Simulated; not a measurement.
# Relaxation around an O vacancy in Li₅SbO₅

An O vacancy in Li₅SbO₅, a crystal with space group C2/m: charge state −1, in a supercell of 87 atoms whose total spin moment was set to 1 μB. The atoms were relaxed with PBEsol.

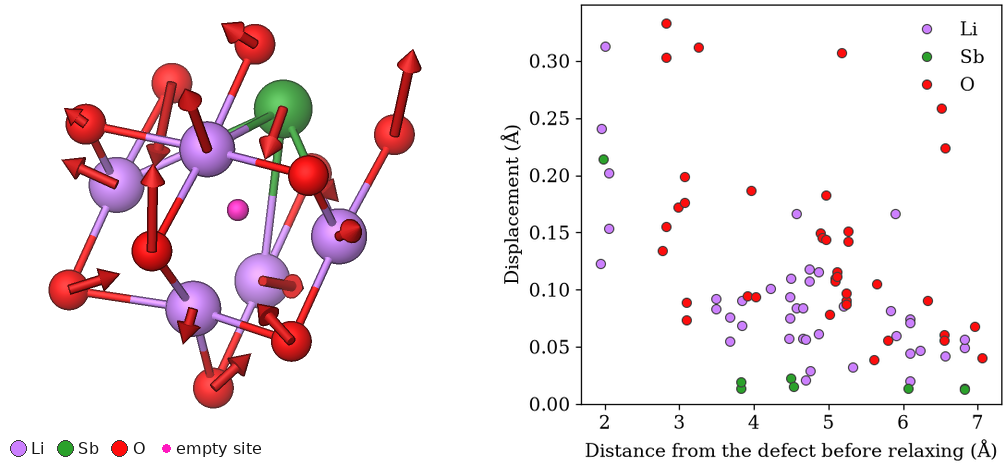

Left: the surroundings of the defect before relaxing, with arrows 5 times as long as the displacements. Right: how far each atom moves.

The nearest neighbours of the empty site are five Li and one Sb. Some of them move toward it and others away: Li from 1.94–2.05 Å to 2.04–2.31 Å; Sb from 1.98 Å to 1.77 Å. The largest displacement is 0.33 Å; beyond 4.0 Å, half the shortest distance between a defect and its periodic image, no atom moves by more than 0.31 Å.

Measured cost: 3.8 min on 4 threads of Arm Neoverse V2, shared host (relaxation of atoms, PBEsol, spin-polarised, Li40Sb8O39, 87 atoms, charge -1, k-mesh 1×1×1, cutoff 420 eV).
